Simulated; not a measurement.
# Relaxation around a Ru vacancy in P₄Ru

A Ru vacancy in P₄Ru, a crystal with space group P2₁/c: charge state −1, in a supercell of 39 atoms whose total spin moment was set to 1 μB. The atoms were relaxed with LDA.

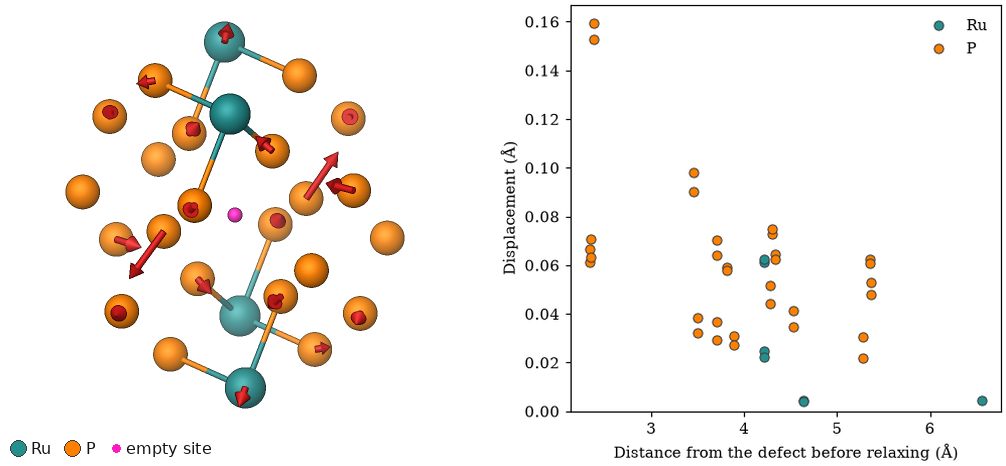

Left: the surroundings of the defect before relaxing, with arrows 9 times as long as the displacements. Right: how far each atom moves.

The nearest neighbours of the empty site are six P. Their distance from it grows from 2.36 to 2.38 Å on average. Most of their motion is sideways. The largest displacement is 0.16 Å; beyond 4.5 Å, half the shortest distance between a defect and its periodic image, no atom moves by more than 0.07 Å.

Measured cost: 29 s on 4 threads of Arm Neoverse V2, shared host (relaxation of atoms, LDA, spin-polarised, P32Ru7, 39 atoms, charge -1, k-mesh 1×1×1, cutoff 420 eV).
